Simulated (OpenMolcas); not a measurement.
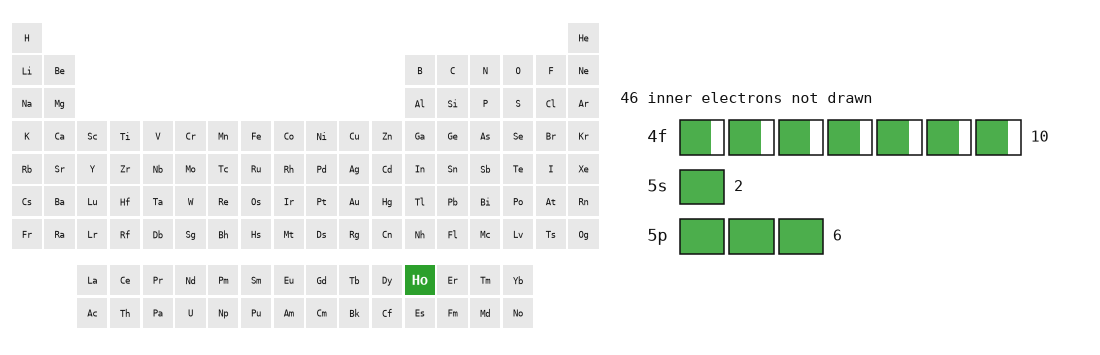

Left, the place of holmium in the periodic table; right, the outer shells of the leading configuration of the lowest level: a box for each of the 2l + 1 orbitals, shaded by the share of the shell that is filled, with the electron count at the right.

Ho³⁺: multiconfigurational calculation (part 1 of 2)

Ho³⁺, among 4 point charges of −2 e at 2.47 Å, tetrahedron (Td), whose field is part of the energies. Computed at this level: state-averaged CASSCF, active space 10 electrons in the shell 4f, basis ANO-RCC-VDZP, DKH2 scalar Hamiltonian, spin-orbit coupling by RASSI with atomic mean-field integrals (OpenMolcas).

**The input**
```
&GATEWAY
Coord
1

Ho 0.0 0.0 0.0
Basis=ANO-RCC-VDZP
Group=NoSym
NoMove
AngMom=0.0 0.0 0.0
AMFI
XField
4 Angstrom 0
1.426055 1.426055 1.426055 -2.000000
1.426055 -1.426055 -1.426055 -2.000000
-1.426055 1.426055 -1.426055 -2.000000
-1.426055 -1.426055 1.426055 -2.000000
&SEWARD
&RASSCF
FileOrb=start.orb
Symmetry=1
Spin=5
nActEl=10 0 0
Inactive=27
Ras2=7
CIRoot=35 35 1
SDav=35
CIMx=300
Iter=120 100
PrWF=0.3
OrbListing=Nothing
MaxOrb=0
>>> COPY $Project.JobIph JOB001
&RASSCF
FileOrb=start.orb
Symmetry=1
Spin=3
nActEl=10 0 0
Inactive=27
Ras2=7
CIRoot=162 162 1
SDav=210
CIMx=300
Iter=120 100
PrWF=0.3
OrbListing=Nothing
MaxOrb=0
CIOnly
>>> COPY $Project.JobIph JOB002
&RASSCF
FileOrb=start.orb
Symmetry=1
Spin=1
nActEl=10 0 0
Inactive=27
Ras2=7
CIRoot=162 162 1
SDav=196
CIMx=300
Iter=120 100
PrWF=0.3
OrbListing=Nothing
MaxOrb=0
CIOnly
>>> COPY $Project.JobIph JOB003
&RASSI
NrOfJobIphs=3 30 106 31
1 2 3 4 5 6 7 8 9 10 11 12 13 14 15 16 17 18 19 20 21 22 23 24 25 26 27
28 29 30
1 2 3 4 5 6 7 8 9 10 11 12 13 14 15 16 17 18 19 20 21 22 23 24 25 26 27
28 29 30 31 32 33 34 35 36 37 38 39 40 41 42 43 44 45 46 47 48 49 50 51
52 53 54 55 56 57 58 59 60 61 62 63 64 65 66 67 68 69 70 71 72 73 74 75
76 77 78 79 80 81 82 83 84 85 86 87 88 89 90 91 92 93 94 95 96 97 98 99
100 101 102 103 104 105 106
1 2 3 4 5 6 7 8 9 10 11 12 13 14 15 16 17 18 19 20 21 22 23 24 25 26 27
28 29 30 31
IphNames
JOB001
JOB002
JOB003
EJob
SpinOrbit
DIPRint=1.0
SOCoupling=1000.0
Subsets=2
Property=9
'ANGMOM' 1 'ANGMOM' 2 'ANGMOM' 3 'MLTPL  1' 1 'MLTPL  1' 2 'MLTPL  1' 3
'AMFI' 1 'AMFI' 2 'AMFI' 3
SOProperty=3
'ANGMOM' 1 'ANGMOM' 2 'ANGMOM' 3
```

The file start.orb holds starting orbitals from an earlier step. A driver script formed the levels outside the program, from RASSI's spin-orbit matrix and the active-space energies, averaged over the components of each term or state.

Command:
```bash
OMP_NUM_THREADS=1 MOLCAS_MEM=2252 MOLCAS_PROJECT=a pymolcas a.inp > a.log  # once for each step of the input, in one work folder
```

**Log (extracts)**
```
--- SEWARD ---
Basis set label: HO.ANO-RCC...7S6P4D2F1G.

      Electronic valence basis set:
      ------------------
      Associated Effective Charge  67.000000 au
      Associated Actual Charge     67.000000 au
      Nuclear Model: Point charge

      Shell  nPrim  nBasis  Cartesian Spherical Contaminant
         s      25       7        X
         p      22       6        X
         d      15       4                 X
         f      11       2                 X
         g       4       1                 X
                  Relativistic Douglas-Kroll-Hess integrals:
                    - DKH order of Hamiltonian: 2
                    - DKH order of Properties : 0
                  Atomic mean-field integrals
--- RASSCF ---
Wave function specifications:
      -----------------------------

      Number of closed shell electrons          54
      Number of electrons in active shells      10
      Max number of holes in RAS1 space          0
      Max nr of electrons in RAS3 space          0
      Number of inactive orbitals               27
      Number of active orbitals                  7
      Number of secondary orbitals              34
      Spin quantum number                      2.0
      State symmetry                             1
Orbital specifications:
      -----------------------

      Symmetry species                           1
                                                 a
      Frozen orbitals                            0
      Inactive orbitals                         27
      Active orbitals                            7
      RAS1 orbitals                              0
      RAS2 orbitals                              7
      RAS3 orbitals                              0
      Secondary orbitals                        34
      Deleted orbitals                           0
      Number of basis functions                 68
      Number of CSFs                            35
      Number of root(s) required                35
      Iter CI   SX   CI       RASSCF       Energy    max ROT     max BLB   max BLB  Level Ln srch  Step   QN
          iter iter root      energy       change     param      element    value   shift minimum  type update
 Nr of preliminary CI iterations:   1
      Total energies have been shifted. Add               -12000.00 au
        1   1    7    0  -608.48114735    0.00E+00  -6.75E-02   29  54 1  3.19E-01*  0.00   0.00    SX    NO
        2   1    9    0  -608.52597245   -4.48E-02*  6.88E-02   31  56 1 -3.02E-01*  0.16   0.00    SX    NO
        3   1    8    0  -608.53419741   -8.22E-03*  6.53E-02   33  58 1  2.98E-01*  0.00   0.00    SX    NO
        4   1    9    0  -608.53854580   -4.35E-03*  6.44E-02   31  56 1 -2.80E-01*  0.15   0.00    SX    NO
        5   1    8    0  -608.54189618   -3.35E-03*  4.64E-02   33  58 1  2.87E-01*  0.00   0.51    SX   YES
        6   1    9    0  -608.60921810   -6.73E-02*  1.50E-02   31  56 1 -1.28E-01*  0.00   0.68    QN   YES
        7   1    7    0  -608.62755733   -1.83E-02*  1.60E-03   33  58 1  2.00E-03*  0.00   0.99    QN   YES
        8   1    6    0  -608.62756793   -1.06E-05*  2.51E-04   26  41 1  2.72E-04*  0.00   1.04    QN   YES
        9   1    5    0  -608.62756819   -2.62E-07* -4.39E-05   29  36 1 -5.55E-05   0.00   0.93    QN   YES
       10   1    4    0  -608.62756820   -8.65E-09  -6.61E-06   26  46 1  7.12E-06   0.00   1.08    QN   YES
      Convergence after 10 iterations
       11   1    4    0  -608.62756820   -3.13E-10  -6.61E-06   25  44 1  1.51E-06   0.00   1.08    QN   YES
      Natural orbitals and occupation numbers for root  1
      sym 1:   1.498160   1.204729   1.433597   1.498160   1.498160   1.433597   1.433597
      Natural orbitals and occupation numbers for root  2
      sym 1:   1.797472   1.430843   1.331504   1.049759   1.651462   1.191522   1.547439
      Natural orbitals and occupation numbers for root  3
      sym 1:   1.812910   1.045805   1.183022   1.426138   1.348329   1.541212   1.642585
::    RASSCF root number  1 Total energy: -12608.70881117
::    RASSCF root number  2 Total energy: -12608.70874186
::    RASSCF root number  3 Total energy: -12608.70874186
::    RASSCF root number  4 Total energy: -12608.70874186
::    RASSCF root number  5 Total energy: -12608.70865625
::    RASSCF root number  6 Total energy: -12608.70865625
::    RASSCF root number  7 Total energy: -12608.70865625
::    RASSCF root number  8 Total energy: -12608.70846380
::    RASSCF root number  9 Total energy: -12608.70829419
::    RASSCF root number 10 Total energy: -12608.70829419
::    RASSCF root number 11 Total energy: -12608.70829419
::    RASSCF root number 12 Total energy: -12608.70825739
::    RASSCF root number 13 Total energy: -12608.70825739
::    RASSCF root number 14 Total energy: -12608.62800739
::    RASSCF root number 15 Total energy: -12608.62762582
::    RASSCF root number 16 Total energy: -12608.62762582
::    RASSCF root number 17 Total energy: -12608.62762582
::    RASSCF root number 18 Total energy: -12608.62757626
::    RASSCF root number 19 Total energy: -12608.62736883
::    RASSCF root number 20 Total energy: -12608.62736883
::    RASSCF root number 21 Total energy: -12608.62736883
::    RASSCF root number 22 Total energy: -12608.58187312
::    RASSCF root number 23 Total energy: -12608.58161577
::    RASSCF root number 24 Total energy: -12608.58161577
::    RASSCF root number 25 Total energy: -12608.58161577
::    RASSCF root number 26 Total energy: -12608.58143039
::    RASSCF root number 27 Total energy: -12608.58143039
::    RASSCF root number 28 Total energy: -12608.58071352
::    RASSCF root number 29 Total energy: -12608.58071352
::    RASSCF root number 30 Total energy: -12608.58071352
--- RASSCF ---
Wave function specifications:
      -----------------------------

      Number of closed shell electrons          54
      Number of electrons in active shells      10
      Max number of holes in RAS1 space          0
      Max nr of electrons in RAS3 space          0
      Number of inactive orbitals               27
      Number of active orbitals                  7
      Number of secondary orbitals              34
      Spin quantum number                      1.0
      State symmetry                             1
Orbital specifications:
      -----------------------

      Symmetry species                           1
                                                 a
      Frozen orbitals                            0
      Inactive orbitals                         27
      Active orbitals                            7
      RAS1 orbitals                              0
      RAS2 orbitals                              7
      RAS3 orbitals                              0
      Secondary orbitals                        34
      Deleted orbitals                           0
      Number of basis functions                 68
      Number of CSFs                           210
      Number of root(s) required               162
      Iter CI   SX   CI       RASSCF       Energy    max ROT     max BLB   max BLB  Level Ln srch  Step   QN
          iter iter root      energy       change     param      element    value   shift minimum  type update
 Nr of preliminary CI iterations:   1
        1   1    0    0-12608.51755712    0.00E+00   0.00E+00   28  53 1 -9.07E-03*  0.00   0.00    SX    NO
      Natural orbitals and occupation numbers for root  1
      sym 1:   1.439027   1.436600   1.444356   1.440643   1.405552   1.408220   1.425602
      Natural orbitals and occupation numbers for root  2
      sym 1:   1.443801   1.438993   1.405699   1.410082   1.435132   1.425599   1.440694
      Natural orbitals and occupation numbers for root  3
      sym 1:   1.405521   1.408272   1.444276   1.425617   1.437128   1.440574   1.438611
::    RASSCF root number  1 Total energy: -12608.61212153
::    RASSCF root number  2 Total energy: -12608.61212153
::    RASSCF root number  3 Total energy: -12608.61212153
::    RASSCF root number  4 Total energy: -12608.61211160
::    RASSCF root number  5 Total energy: -12608.61211160
::    RASSCF root number  6 Total energy: -12608.61210872
::    RASSCF root number  7 Total energy: -12608.61210872
::    RASSCF root number  8 Total energy: -12608.61210872
::    RASSCF root number  9 Total energy: -12608.61210486
::    RASSCF root number 10 Total energy: -12608.61206732
::    RASSCF root number 11 Total energy: -12608.61206732
::    RASSCF root number 12 Total energy: -12608.61206732
::    RASSCF root number 13 Total energy: -12608.61206658
::    RASSCF root number 14 Total energy: -12608.61206658
::    RASSCF root number 15 Total energy: -12608.61206658
::    RASSCF root number 16 Total energy: -12608.58544987
::    RASSCF root number 17 Total energy: -12608.58544987
::    RASSCF root number 18 Total energy: -12608.58544987
::    RASSCF root number 19 Total energy: -12608.58539938
::    RASSCF root number 20 Total energy: -12608.58539938
::    RASSCF root number 21 Total energy: -12608.58509879
::    RASSCF root number 22 Total energy: -12608.58509879
::    RASSCF root number 23 Total energy: -12608.58509879
::    RASSCF root number 24 Total energy: -12608.58495561
::    RASSCF root number 25 Total energy: -12608.58495561
::    RASSCF root number 26 Total energy: -12608.58495561
::    RASSCF root number 27 Total energy: -12608.57507252
::    RASSCF root number 28 Total energy: -12608.57507252
::    RASSCF root number 29 Total energy: -12608.57507252
::    RASSCF root number 30 Total energy: -12608.57504066
--- RASSCF ---
Wave function specifications:
      -----------------------------

      Number of closed shell electrons          54
      Number of electrons in active shells      10
      Max number of holes in RAS1 space          0
      Max nr of electrons in RAS3 space          0
      Number of inactive orbitals               27
      Number of active orbitals                  7
      Number of secondary orbitals              34
      Spin quantum number                      0.0
      State symmetry                             1
Orbital specifications:
      -----------------------

      Symmetry species                           1
                                                 a
      Frozen orbitals                            0
      Inactive orbitals                         27
      Active orbitals                            7
      RAS1 orbitals                              0
      RAS2 orbitals                              7
      RAS3 orbitals                              0
      Secondary orbitals                        34
      Deleted orbitals                           0
      Number of basis functions                 68
      Number of CSFs                           196
      Number of root(s) required               162
      Iter CI   SX   CI       RASSCF       Energy    max ROT     max BLB   max BLB  Level Ln srch  Step   QN
          iter iter root      energy       change     param      element    value   shift minimum  type update
 Nr of preliminary CI iterations:   1
        1   1    0    0-12608.43596179    0.00E+00   0.00E+00   31  56 1 -1.56E-02*  0.00   0.00    SX    NO
      Natural orbitals and occupation numbers for root  1
      sym 1:   1.461116   1.350417   1.422079   1.422079   1.461116   1.461116   1.422079
      Natural orbitals and occupation numbers for root  2
      sym 1:   1.224650   1.350022   1.201379   1.818961   1.389651   1.629067   1.386271
      Natural orbitals and occupation numbers for root  3
      sym 1:   1.205115   1.383861   1.392652   1.224156   1.815179   1.350550   1.628487
::    RASSCF root number  1 Total energy: -12608.55320143
::    RASSCF root number  2 Total energy: -12608.55319003
::    RASSCF root number  3 Total energy: -12608.55319003
::    RASSCF root number  4 Total energy: -12608.55319003
::    RASSCF root number  5 Total energy: -12608.55318393
::    RASSCF root number  6 Total energy: -12608.55318393
::    RASSCF root number  7 Total energy: -12608.55318393
::    RASSCF root number  8 Total energy: -12608.55318072
::    RASSCF root number  9 Total energy: -12608.55318072
::    RASSCF root number 10 Total energy: -12608.55306663
::    RASSCF root number 11 Total energy: -12608.55306663
::    RASSCF root number 12 Total energy: -12608.55306663
::    RASSCF root number 13 Total energy: -12608.55306477
::    RASSCF root number 14 Total energy: -12608.55306477
::    RASSCF root number 15 Total energy: -12608.55306477
::    RASSCF root number 16 Total energy: -12608.55306263
::    RASSCF root number 17 Total energy: -12608.55306263
::    RASSCF root number 18 Total energy: -12608.53581177
::    RASSCF root number 19 Total energy: -12608.53581177
::    RASSCF root number 20 Total energy: -12608.53535947
::    RASSCF root number 21 Total energy: -12608.53535947
::    RASSCF root number 22 Total energy: -12608.53535947
::    RASSCF root number 23 Total energy: -12608.52253547
::    RASSCF root number 24 Total energy: -12608.52253547
::    RASSCF root number 25 Total energy: -12608.52253547
::    RASSCF root number 26 Total energy: -12608.52188891
::    RASSCF root number 27 Total energy: -12608.52188891
::    RASSCF root number 28 Total energy: -12608.52170862
::    RASSCF root number 29 Total energy: -12608.52170862
::    RASSCF root number 30 Total energy: -12608.52170862
```

(Continued in part 2.) Outcome of the run: converged.

The OpenMolcas run behind this took 1.9 min of wall time on one thread of Intel Xeon Platinum 8259CL (Skylake/Cascade Lake). The host was shared with other jobs.
